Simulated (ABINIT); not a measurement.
**Positron calculation of BaTe (part 1 of 2)**

- system: BaTe (2 atoms in the cell)
- method: Kohn-Sham DFT of a periodic cell, PBE, JTH PAW PBE v2.0, no spin polarisation (ABINIT 10.8.3)

The structure derives from an entry of the Crystallography Open Database.

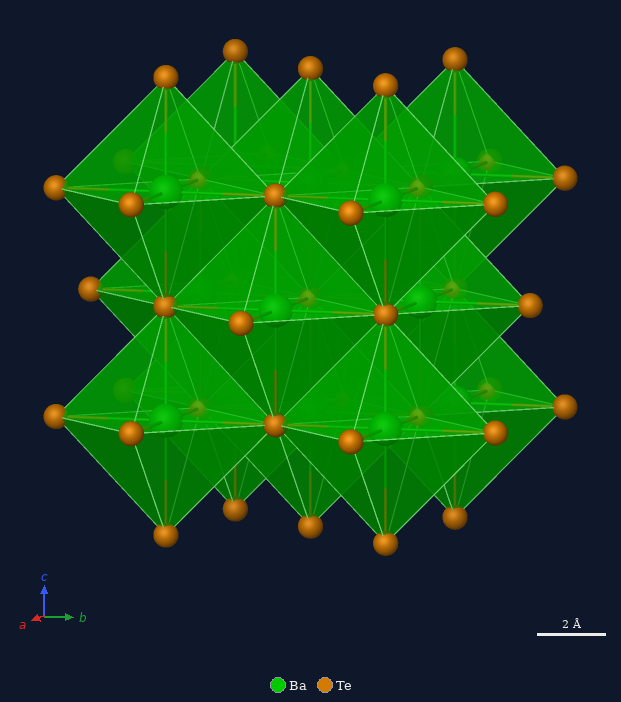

**Figure 1.** The input geometry (polyhedral view of the cell 4 times as large as that of the calculation, set on its symmetry axes, seen slightly off an axis; polyhedra are completed across the faces of the cell).

The input:
```
# Datasets
ndtset 2

# Pseudopotentials
pp_dirpath "./"
pseudos "Ba.GGA_PBE-JTH.xml, Te.GGA_PBE-JTH.xml"

# Structure
acell 4.8224682477 4.8224682477 4.8224682477 Angstrom
rprim
     0.0000000000     0.7071067812     0.7071067812
     0.7071067812     0.0000000000     0.7071067812
     0.7071067812     0.7071067812     0.0000000000
ntypat 2
znucl 56 52
natom 2
typat 1 2
xred
            0.0            0.0            0.0
            1/2            1/2            1/2

# Plane-wave basis
ecut 11.0
pawecutdg 22.0

# Exchange and correlation
ixc 11

# SCF cycle
nstep 80

# Output
iomode 3
prteig 0
prtebands 0
prtwf 0

# Dataset 1: electrons
kptopt1 1
ngkpt1 5 5 5
nshiftk1 1
shiftk1 0.0 0.0 0.0
nband1 12
occopt1 3
tsmear1 0.00183747
tolvrs1 1.0e-10
prtden1 1

# Dataset 2: positron in the electrons' density
positron2 1
ixcpositron2 31
getden2 1
kptopt2 0
nkpt2 1
kpt2 0.0 0.0 0.0
nband2 1
occopt2 2
occ2 1.0
posocc2 1.0
toldfe2 1.0e-7
nline2 10
nnsclo2 2
optforces2 0
optstress2 0
prtden2 0
```

Machine: 1 thread of Arm Neoverse V1, 24 GiB of memory available, shared host.

Launch command:
```bash
abinit run.abi > log 2>&1
```

What the program printed:
```
.Version 10.8.3 of ABINIT
 DATASET    1 : space group Fm -3 m (#225); Bravais cF (face-center cubic)
================================================================================
 Values of the parameters that define the memory need for DATASET  1.
     intxc =       0    ionmov =       0      iscf =      17    lmnmax =      18
     lnmax =       6     mgfft =      30  mpssoang =       3    mqgrid =    3001
     natom =       2  nloc_mem =       2    nspden =       1   nspinor =       1
    nsppol =       1      nsym =      48    n1xccc =       1    ntypat =       2
    occopt =       3   xclevel =       2
       mpw =         951          nfft =       27000          nkpt =          10
 PAW method is used; the additional fine FFT grid is defined by:
   mgfftf=        40    nfftf =     64000
================================================================================
================================================================================

 DATASET    2 : space group Fm -3 m (#225); Bravais cF (face-center cubic)
================================================================================
 Values of the parameters that define the memory need for DATASET  2.
     intxc =       0    ionmov =       0      iscf =      17    lmnmax =      18
     lnmax =       6     mgfft =      30  mpssoang =       3    mqgrid =    3001
     natom =       2  nloc_mem =       2    nspden =       1   nspinor =       1
    nsppol =       1      nsym =      48    n1xccc =       1    ntypat =       2
    occopt =       2   xclevel =       2
       mpw =         471          nfft =       27000          nkpt =           1
 PAW method is used; the additional fine FFT grid is defined by:
   mgfftf=        40    nfftf =     64000
================================================================================
================================================================================

--------------------------------------------------------------------------------
------------- Echo of variables that govern the present computation ------------
--------------------------------------------------------------------------------
 -outvars: echo values of preprocessed input variables --------
            acell      9.1131442390E+00  9.1131442390E+00  9.1131442390E+00 Bohr
              amu      1.37327000E+02  1.27600000E+02
             ecut      1.10000000E+01 Hartree
           getden1          0
           getden2          1
              ixc          11
      ixcpositron1          1
      ixcpositron2         31
           jdtset        1    2
           kptopt1          1
           kptopt2          0
         kptrlatt        5    0    0      0    5    0      0    0    5
          kptrlen1     4.55657212E+01
          kptrlen2     3.00000000E+01
            natom           2
            nband1         12
            nband2          1
           ndtset           2
            ngfft          30      30      30
          ngfftdg          40      40      40
             nkpt1         10
             nkpt2          1
            nline1          4
            nline2         10
           nnsclo1          0
           nnsclo2          2
            nstep          80
             nsym          48
           ntypat           2
           occopt1          3
           occopt2          2
        optforces1          2
        optforces2          0
        optstress1          1
        optstress2          0
        pawecutdg      2.20000000E+01 Hartree
         positron1          0
         positron2          1
           prtden1          1
           prtden2          0
        prtebands           0
           prteig           0
            prtwf           0
            rprim      0.0000000000E+00  7.0710678120E-01  7.0710678120E-01
                       7.0710678120E-01  0.0000000000E+00  7.0710678120E-01
                       7.0710678120E-01  7.0710678120E-01  0.0000000000E+00
           shiftk1     0.00000000E+00  0.00000000E+00  0.00000000E+00
           shiftk2     5.00000000E-01  5.00000000E-01  5.00000000E-01
          spgroup         225
           toldfe1     0.00000000E+00 Hartree
           toldfe2     1.00000000E-07 Hartree
           tolvrs1     1.00000000E-10
           tolvrs2     0.00000000E+00
           tsmear1     1.83747000E-03 Hartree
           tsmear2     1.00000000E-02 Hartree
            typat      1  2
           useylm           1
           xangst      0.0000000000E+00  0.0000000000E+00  0.0000000000E+00
                       3.4100000001E+00  3.4100000001E+00  3.4100000001E+00
            xcart      0.0000000000E+00  0.0000000000E+00  0.0000000000E+00
                       6.4439660895E+00  6.4439660895E+00  6.4439660895E+00
             xred      0.0000000000E+00  0.0000000000E+00  0.0000000000E+00
                       5.0000000000E-01  5.0000000000E-01  5.0000000000E-01
            znucl       56.00000   52.00000

================================================================================

 chkinp: Checking input parameters for consistency, jdtset=   1.

 chkinp: Checking input parameters for consistency, jdtset=   2.

================================================================================
== DATASET  1 ==================================================================

--- !DatasetInfo
iteration_state: {dtset: 1, }
dimensions: {natom: 2, nkpt: 10, mband: 12, nsppol: 1, nspinor: 1, nspden: 1, mpw: 951, }
cutoff_energies: {ecut:  11.0, pawecutdg:  22.0, }
electrons: {nelect:   1.60000000E+01, charge:   0.00000000E+00, occopt:   3.00000000E+00, tsmear:   1.83747000E-03, }
meta: {optdriver: 0, ionmov: 0, optcell: 0, iscf: 17, paral_kgb: 0, }
...

 Exchange-correlation functional for the present dataset will be:
  GGA: Perdew-Burke-Ernzerhof functional - ixc=11
  J.P.Perdew, K.Burke, M.Ernzerhof, PRL 77, 3865 (1996)

 Real(R)+Recip(G) space primitive vectors, cartesian coordinates (Bohr,Bohr^-1):
 R(1)=  0.0000000  6.4439661  6.4439661  G(1)= -0.0775920  0.0775920  0.0775920
 R(2)=  6.4439661  0.0000000  6.4439661  G(2)=  0.0775920 -0.0775920  0.0775920
 R(3)=  6.4439661  6.4439661  0.0000000  G(3)=  0.0775920  0.0775920 -0.0775920
 Unit cell volume ucvol=  5.3516750E+02 bohr^3
 Angles (23,13,12)=  6.00000000E+01  6.00000000E+01  6.00000000E+01 degrees

 Coarse grid specifications (used for wave-functions):

 getcut: wavevector=  0.0000  0.0000  0.0000  ngfft=  30  30  30
         ecut(hartree)=     11.000   => boxcut(ratio)=   2.20736

 getcut : COMMENT -
  Note that boxcut > 2.2 ; recall that boxcut=Gcut(box)/Gcut(sphere) = 2
  is sufficient for exact treatment of convolution.
  Such a large boxcut is a waste : you could raise ecut
  e.g. ecut=   13.399229 Hartrees makes boxcut=2

 Fine grid specifications (used for densities):

 getcut: wavevector=  0.0000  0.0000  0.0000  ngfft=  40  40  40
         ecut(hartree)=     22.000   => boxcut(ratio)=   2.07881

--- Pseudopotential description ------------------------------------------------
- pspini: atom type   1  psp file is ./Ba.GGA_PBE-JTH.xml
 Pseudopotential format is: paw10
 basis_size (lnmax)=  6 (lmn_size= 18), orbitals=   0   0   1   1   2   2
 Spheres core radius: rc_sph= 2.31518568
 Shapefunction is SIN type: shapef(r)=[sin(pi*r/rshp)/(pi*r/rshp)]**2
 Radius for shape functions =  1.90897922
 Compensation charge density is not taken into account in XC energy/potential

- pspini: atom type   2  psp file is ./Te.GGA_PBE-JTH.xml
 Pseudopotential format is: paw10
 basis_size (lnmax)=  4 (lmn_size=  8), orbitals=   0   0   1   1
 Spheres core radius: rc_sph= 2.31107438
 Shapefunction is SIN type: shapef(r)=[sin(pi*r/rshp)/(pi*r/rshp)]**2
 Radius for shape functions =  2.10488624
 Compensation charge density is not taken into account in XC energy/potential

   2.74961369E+03                                ecore*ucvol(ha*bohr**3)
--------------------------------------------------------------------------------

================================================================================

--- !BeginCycle
iteration_state: {dtset: 1, }
solver: {iscf: 17, nstep: 80, nline: 4, wfoptalg: 10, }
tolerances: {tolvrs: 1.00E-10, }
...

     iter   Etot(hartree)      deltaE(h)  residm     nres2
 ETOT  1  -34.210037584806    -3.421E+01 1.003E-01 7.091E-01
 ETOT  2  -34.278019887811    -6.798E-02 3.161E-03 1.269E-01
 ETOT  3  -34.277364025285     6.559E-04 7.345E-04 3.399E-02
 ETOT  4  -34.277500716402    -1.367E-04 4.382E-04 2.831E-03
 ETOT  5  -34.277581662953    -8.095E-05 1.566E-04 1.920E-04
 ETOT  6  -34.277587993342    -6.330E-06 1.464E-04 8.164E-06
 ETOT  7  -34.277588084843    -9.150E-08 4.368E-05 2.617E-06
 ETOT  8  -34.277588094991    -1.015E-08 4.370E-05 3.479E-07
 ETOT  9  -34.277588093602     1.389E-09 2.571E-05 5.147E-08
 ETOT 10  -34.277588093737    -1.351E-10 2.462E-05 3.276E-10
 ETOT 11  -34.277588093763    -2.532E-11 2.232E-05 2.089E-11

 At SCF step   11       nres2   =  2.09E-11 < tolvrs=  1.00E-10 =>converged.

 Cartesian components of stress tensor (hartree/bohr^3)
  sigma(1 1)= -1.39312372E-04  sigma(3 2)=  0.00000000E+00
  sigma(2 2)= -1.39312372E-04  sigma(3 1)=  0.00000000E+00
  sigma(3 3)= -1.39312372E-04  sigma(2 1)=  0.00000000E+00

--- !ResultsGS
iteration_state: {dtset: 1, }
comment   : Summary of ground state results
lattice_vectors:
- [  0.0000000,   6.4439661,   6.4439661, ]
- [  6.4439661,   0.0000000,   6.4439661, ]
- [  6.4439661,   6.4439661,   0.0000000, ]
lattice_lengths: [   9.11314,    9.11314,    9.11314, ]
lattice_angles: [ 60.000,  60.000,  60.000, ] # degrees, (23, 13, 12)
lattice_volume:   5.3516750E+02
convergence: {deltae: -2.532E-11, res2:  2.089E-11, residm:  2.232E-05, diffor: null, }
etotal    :  -3.42775881E+01
entropy   :   0.00000000E+00
fermie    :  -6.75701539E-02
cartesian_stress_tensor: # hartree/bohr^3
- [ -1.39312372E-04,   0.00000000E+00,   0.00000000E+00, ]
- [  0.00000000E+00,  -1.39312372E-04,   0.00000000E+00, ]
- [  0.00000000E+00,   0.00000000E+00,  -1.39312372E-04, ]
pressure_GPa:   4.0987E+00
xred      :
- [  0.0000E+00,   0.0000E+00,   0.0000E+00, Ba]
- [  5.0000E-01,   5.0000E-01,   5.0000E-01, Te]
cartesian_forces: # hartree/bohr
- [ -0.00000000E+00,  -0.00000000E+00,  -0.00000000E+00, ]
- [ -0.00000000E+00,  -0.00000000E+00,  -0.00000000E+00, ]
force_length_stats: {min:   0.00000000E+00, max:   0.00000000E+00, mean:   0.00000000E+00, }
...

 Integrated electronic density in atomic spheres:
 ------------------------------------------------
 Atom  Sphere_radius  Integrated_density
    1        2.31519          6.56390331
    2        2.31107          3.18757591

================================================================================

 ----iterations are completed or convergence reached----
```

Timing: the ABINIT run behind this (2 atoms in its input) took 6.3 s of wall time on one thread of Arm Neoverse V1. The machine was shared with other jobs.
